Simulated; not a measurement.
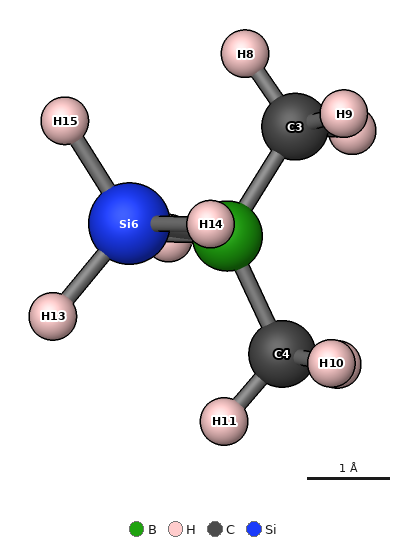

The structure as given in the input (ball-and-stick view, seen at a tilt; atoms are numbered from 1 in the order of the input).

# C2H11BSi: geometry relaxation (part 1 of 2)

System: C2H11BSi.
Method: RKS PBE0-D4/def2-TZVP.

The geometry is a transition state displaced along its imaginary mode. The reaction was set up to form B1–Si6 and H2–H5 and to break B1–H2 and H5–Si6 (atoms counted from 1 in the order of the input); sticks are drawn by distance alone. Figures and captions count atoms from 1; the log counts them from 0 in places.

**Log**
```
Functional definition: PBE0
  name "PBE0"
  cite "Adamo & Barone, J. Chem. Phys. 110, 6158 (1999) doi:10.1063/1.478522"
  cite "Perdew, Burke & Ernzerhof, Phys. Rev. Lett. 77, 3865 (1996) doi:10.1103/PhysRevLett.77.3865"
  parent pbe
  parameter a = 0.25
  parameter kappa = 0.804
  parameter beta = 0.06672455060314922
  exchange = (1 - a)*pbe_x(kappa = kappa, mu = beta*pi^2/3) + a*exact_x
  correlation = pbe_c(beta = beta)
1281 factors; their error is unknown
mean field evaluation 1: about -10790.1209 eV, gradient 6.5e1 eV
mean field evaluation 2: about -10784.6240 eV, gradient 7.6e1 eV
mean field evaluation 4: about -10800.1574 eV, gradient 2.8e0 eV
mean field evaluation 8: about -10800.1712 eV, gradient 1.3e-1 eV
mean field evaluation 16: about -10800.1912 eV, gradient 1.9e-4 eV
mean field -10800.19123759 eV, -396.8997073488 hartree, gradient 2.5e-5 eV, S^2 0.000000; 0 other end points of the search recorded, 0 dependent functions left out
the calculation of the forces begins
reference -10800.19127419 eV, -396.8997086938 hartree; 21, 21 occupied and 175, 175 virtual orbitals, 1281 factors
relax step   1: F+E_penalty+E_count = -10800.44052629 eV  Δ(F+E_penalty+E_count) = +0.000e0 eV  max|allowed force component| = 1.444e0 eV/Å  Δτ_max = 0.0000 Å  (27 SCF iters, accepted)
these checks for a lower state are left out or cut short: starts, cluster_reference, orbital_swaps, neighbouring_geometries, increment
1281 factors; their error is unknown
mean field -10800.27518824 eV, -396.9027924782 hartree, gradient 1.2e-5 eV, S^2 0.000000; 0 other end points of the search recorded, 0 dependent functions left out
the calculation of the forces begins
reference -10800.27522499 eV, -396.9027938288 hartree; 21, 21 occupied and 175, 175 virtual orbitals, 1281 factors
relax step   2: F+E_penalty+E_count = -10800.52352206 eV  Δ(F+E_penalty+E_count) = -8.300e-2 eV  max|allowed force component| = 3.209e-1 eV/Å  Δτ_max = 0.1153 Å  (29 SCF iters, accepted)
these checks for a lower state are left out or cut short: starts, cluster_reference, orbital_swaps, neighbouring_geometries, increment
1281 factors; their error is unknown
mean field evaluation 32: about -10800.2853 eV, gradient 1.2e-5 eV
mean field -10800.28533421 eV, -396.9031653358 hartree, gradient 1.2e-5 eV, S^2 0.000000; 0 other end points of the search recorded, 0 dependent functions left out
the calculation of the forces begins
reference -10800.28537101 eV, -396.9031666881 hartree; 21, 21 occupied and 175, 175 virtual orbitals, 1281 factors
relax step   3: F+E_penalty+E_count = -10800.53320062 eV  Δ(F+E_penalty+E_count) = -9.679e-3 eV  max|allowed force component| = 1.169e-1 eV/Å  Δτ_max = 0.0506 Å  (28 SCF iters, accepted)
these checks for a lower state are left out or cut short: starts, cluster_reference, orbital_swaps, neighbouring_geometries, increment
1281 factors; their error is unknown
mean field -10800.28739472 eV, -396.9032410583 hartree, gradient 1.2e-5 eV, S^2 0.000000; 0 other end points of the search recorded, 0 dependent functions left out
the calculation of the forces begins
reference -10800.28743153 eV, -396.9032424109 hartree; 21, 21 occupied and 175, 175 virtual orbitals, 1281 factors
relax step   4: F+E_penalty+E_count = -10800.53508026 eV  Δ(F+E_penalty+E_count) = -1.880e-3 eV  max|allowed force component| = 7.953e-2 eV/Å  Δτ_max = 0.0154 Å  (29 SCF iters, accepted)
these checks for a lower state are left out or cut short: starts, cluster_reference, orbital_swaps, neighbouring_geometries, increment
1281 factors; their error is unknown
mean field -10800.29043852 eV, -396.9033529158 hartree, gradient 1.2e-5 eV, S^2 0.000000; 0 other end points of the search recorded, 0 dependent functions left out
the calculation of the forces begins
reference -10800.29047536 eV, -396.9033542698 hartree; 21, 21 occupied and 175, 175 virtual orbitals, 1281 factors
relax step   5: F+E_penalty+E_count = -10800.53738453 eV  Δ(F+E_penalty+E_count) = -2.304e-3 eV  max|allowed force component| = 1.081e-1 eV/Å  Δτ_max = 0.0275 Å  (29 SCF iters, accepted)
these checks for a lower state are left out or cut short: starts, cluster_reference, orbital_swaps, neighbouring_geometries, increment
1281 factors; their error is unknown
mean field -10800.29184758 eV, -396.9034046977 hartree, gradient 1.3e-5 eV, S^2 0.000000; 0 other end points of the search recorded, 0 dependent functions left out
the calculation of the forces begins
reference -10800.29188451 eV, -396.9034060551 hartree; 21, 21 occupied and 175, 175 virtual orbitals, 1281 factors
relax step   6: F+E_penalty+E_count = -10800.53862426 eV  Δ(F+E_penalty+E_count) = -1.240e-3 eV  max|allowed force component| = 1.294e-1 eV/Å  Δτ_max = 0.0548 Å  (28 SCF iters, accepted)
these checks for a lower state are left out or cut short: starts, cluster_reference, orbital_swaps, neighbouring_geometries, increment
1281 factors; their error is unknown
mean field -10800.29401615 eV, -396.9034843914 hartree, gradient 1.3e-5 eV, S^2 0.000000; 0 other end points of the search recorded, 0 dependent functions left out
the calculation of the forces begins
reference -10800.29405310 eV, -396.9034857491 hartree; 21, 21 occupied and 175, 175 virtual orbitals, 1281 factors
relax step   7: F+E_penalty+E_count = -10800.54126242 eV  Δ(F+E_penalty+E_count) = -2.638e-3 eV  max|allowed force component| = 3.271e-2 eV/Å  Δτ_max = 0.0530 Å  (28 SCF iters, accepted)
these checks for a lower state are left out or cut short: starts, cluster_reference, orbital_swaps, neighbouring_geometries, increment
1281 factors; their error is unknown
mean field evaluation 64: about -10800.2938 eV, gradient 1.3e-4 eV
mean field -10800.29384035 eV, -396.9034779307 hartree, gradient 1.3e-5 eV, S^2 0.000000; 0 other end points of the search recorded, 0 dependent functions left out
the calculation of the forces begins
reference -10800.29387728 eV, -396.9034792880 hartree; 21, 21 occupied and 175, 175 virtual orbitals, 1281 factors
relax step   8: F+E_penalty+E_count = -10800.54096444 eV  Δ(F+E_penalty+E_count) = +2.980e-4 eV  max|allowed force component| = 5.959e-2 eV/Å  Δτ_max = 0.0234 Å  (29 SCF iters, rejected (line search))
these checks for a lower state are left out or cut short: starts, cluster_reference, orbital_swaps, neighbouring_geometries, increment
1281 factors; their error is unknown
mean field -10800.29427227 eV, -396.9034938037 hartree, gradient 1.3e-5 eV, S^2 0.000000; 0 other end points of the search recorded, 0 dependent functions left out
the calculation of the forces begins
reference -10800.29430922 eV, -396.9034951613 hartree; 21, 21 occupied and 175, 175 virtual orbitals, 1281 factors
relax step   9: F+E_penalty+E_count = -10800.54161188 eV  Δ(F+E_penalty+E_count) = -3.495e-4 eV  max|allowed force component| = 8.398e-3 eV/Å  Δτ_max = 0.0117 Å  (29 SCF iters, accepted)
these checks for a lower state are left out or cut short: starts, cluster_reference, orbital_swaps, neighbouring_geometries, increment
1281 factors; their error is unknown
mean field -10800.29429388 eV, -396.9034945977 hartree, gradient 1.3e-5 eV, S^2 0.000000; 0 other end points of the search recorded, 0 dependent functions left out
the calculation of the forces begins
reference -10800.29433082 eV, -396.9034959554 hartree; 21, 21 occupied and 175, 175 virtual orbitals, 1281 factors
relax step  10: F+E_penalty+E_count = -10800.54167872 eV  Δ(F+E_penalty+E_count) = -6.684e-5 eV  max|allowed force component| = 2.264e-3 eV/Å  Δτ_max = 0.0075 Å  (31 SCF iters, accepted)
1281 factors; their error is unknown
mean field evaluation 96: about -10800.2943 eV, gradient 4.3e-4 eV
```

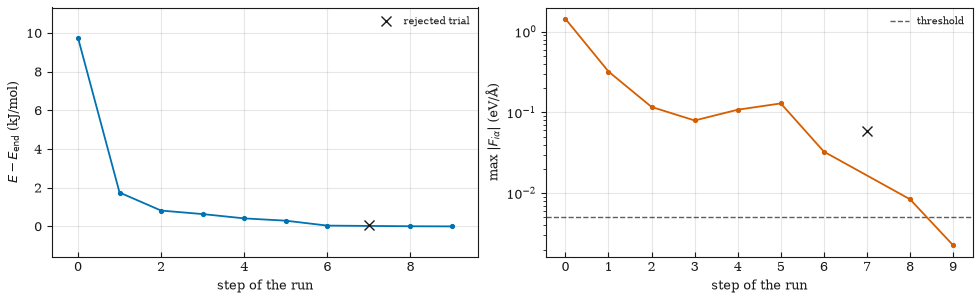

Progress of the relaxation, step by step (the first geometry is step 0 here and step 1 in the log).

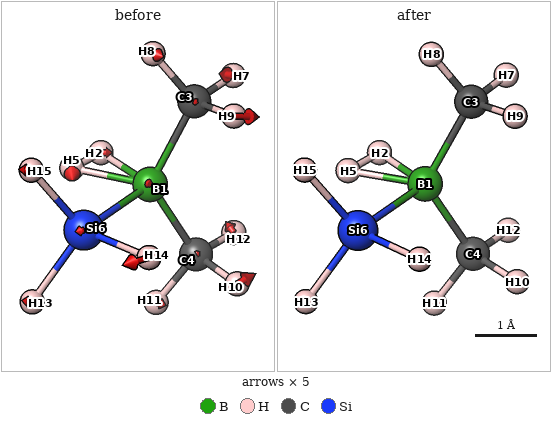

Before (left) and after (right) the relaxation, at one scale (ball-and-stick view, seen at a tilt). The red arrows give the displacements, magnified 5 times. After 9 geometry steps the energy has fallen by 9.76 kJ/mol. Largest force component: 1.4 eV/Å at the start, 0.0023 eV/Å at the end. The line search rejected the trial step at point 7 (counted from 0) and went back. H14 moves most after the best rigid fit: 0.12 Å. By element the largest moves are H 0.12 Å, Si 0.03 Å, B 0.03 Å, C 0.02 Å. Among the contacts that change: H2–H5 0.745 → 0.842 Å, B1–H5 1.437 → 1.373 Å, B1–H2 1.456 → 1.408 Å, B1–Si6 2.013 → 2.051 Å. Among the angles that change: H2–B1–H5 29.9° → 35.2°, H5–B1–Si6 83.7° → 80.1°, B1–H2–H5 73.7° → 70.1°. (Atoms are counted from 1 in the order of the input.)

```
mean field -10800.29429388 eV, -396.9034945977 hartree, gradient 4.8e-5 eV, S^2 0.000000; 1 other end points of the search recorded, 0 dependent functions left out
the calculation of the forces begins
reference -10800.29433082 eV, -396.9034959554 hartree; 21, 21 occupied and 175, 175 virtual orbitals, 1281 factors
Total energy: -10800.54171567 eV, -396.9125871806 hartree
Atom 0 at     0.221882     0.026197    -0.226805 Å, force     0.002082    -0.000044    -0.002265 eV/Å
Atom 1 at     1.163732     0.771626    -0.962133 Å, force     0.001968    -0.000411    -0.002168 eV/Å
Atom 2 at     1.225031    -1.052831     0.406417 Å, force    -0.001857     0.001185     0.001059 eV/Å
Atom 3 at    -0.741820    -0.388550    -1.439606 Å, force    -0.000578     0.000743     0.002239 eV/Å
Atom 4 at     0.792172     1.264023    -0.389025 Å, force    -0.001189     0.000182     0.001385 eV/Å
Atom 5 at    -0.784866     1.072592     1.222038 Å, force    -0.001050     0.001238     0.001437 eV/Å
Atom 6 at     1.789234    -1.604254    -0.352369 Å, force    -0.000097    -0.000081    -0.000221 eV/Å
Atom 7 at     1.940230    -0.637200     1.121348 Å, force     0.001143     0.000047     0.000213 eV/Å
Atom 8 at     0.633657    -1.794955     0.952157 Å, force     0.000407    -0.001016     0.000972 eV/Å
Atom 9 at    -1.505133    -1.072540    -1.055144 Å, force    -0.001238    -0.000447    -0.000638 eV/Å
Atom 10 at    -1.275564     0.448886    -1.897002 Å, force    -0.000183     0.000542    -0.001028 eV/Å
Atom 11 at    -0.216012    -0.927105    -2.234360 Å, force     0.000237    -0.000015     0.000011 eV/Å
Atom 12 at    -1.618315     2.199096     0.708768 Å, force     0.000561    -0.001190     0.000356 eV/Å
Atom 13 at    -1.705053     0.074824     1.838785 Å, force     0.000447    -0.000176    -0.000352 eV/Å
Atom 14 at     0.080824     1.620290     2.307231 Å, force    -0.000655    -0.000556    -0.000999 eV/Å
Dipole moment:     0.256318     0.099557    -0.237200 e Å
```

**Trajectory as extended XYZ (Å, eV, eV/Å), 10 frames, from step=1 to step=10**
```
15
Properties=species:S:1:pos:R:3:forces:R:3 step=1 energy=-10800.44053
B     0.2049    0.0094   -0.2147    0.1651   0.0394  -0.1605
H     1.1702    0.8105   -0.9534    0.9645  -1.1439  -1.4438
C     1.2303   -1.0411    0.4196   -0.1175   0.0061  -0.0148
C    -0.7480   -0.3714   -1.4410   -0.0012  -0.0429   0.1016
H     0.8575    1.2674   -0.4543   -0.7771   1.1810   1.2545
Si   -0.7800    1.0433    1.2045   -0.1755   0.0656   0.2176
H     1.7578   -1.6577   -0.3123    0.0086  -0.0073  -0.0583
H     1.9699   -0.5988    1.0919    0.0005   0.0236  -0.0104
H     0.6305   -1.7199    1.0331    0.0368  -0.1151   0.0259
H    -1.5370   -1.0054   -1.0240   -0.0503  -0.0694  -0.0775
H    -1.2555    0.4827   -1.8984    0.0313  -0.0046   0.0057
H    -0.2630   -0.9488   -2.2331    0.0400  -0.0042   0.0065
H    -1.6310    2.1630    0.7079   -0.0171   0.0126   0.0094
H    -1.6736   -0.0093    1.7632   -0.0955   0.0557   0.1262
H     0.0671    1.5762    2.3112   -0.0127   0.0036   0.0179
15
Properties=species:S:1:pos:R:3:forces:R:3 step=2 energy=-10800.52352
B     0.2060    0.0273   -0.2096    0.0331  -0.1451  -0.0844
H     1.1972    0.7816   -0.9937    0.1574  -0.2452  -0.2567
C     1.2219   -1.0459    0.4021   -0.0051  -0.0119   0.0669
C    -0.7342   -0.3845   -1.4359   -0.0743   0.0118   0.0079
H     0.8703    1.2797   -0.4650   -0.2065   0.2814   0.3209
Si   -0.8022    1.0524    1.2320   -0.0381   0.1176   0.0866
H     1.7505   -1.6336   -0.3547   -0.0013   0.0093  -0.0149
H     1.9637   -0.6172    1.0812    0.0190  -0.0136   0.0060
H     0.6368   -1.7563    0.9975    0.0268  -0.0057  -0.0307
H    -1.5212   -1.0386   -1.0431    0.0231  -0.0051  -0.0318
H    -1.2456    0.4596   -1.9067   -0.0037  -0.0094  -0.0204
H    -0.2187   -0.9514   -2.2173    0.0172   0.0042   0.0061
H    -1.6440    2.1801    0.7352    0.0016   0.0059  -0.0174
H    -1.7272    0.0520    1.8449    0.0327   0.0057  -0.0339
H     0.0465    1.5950    2.3333    0.0181   0.0003  -0.0041
```

The PBE0-D4/def2-TZVP run behind this (15 atoms in its input) took 26 s of wall time on 8 threads of virtual AMD Turin. Command: `dft run in.yaml --threads 8 --pin off --events-out ev --progress --plain --max-ram 19148MiB`. The host was shared, so the time is rough. The program was a development build.
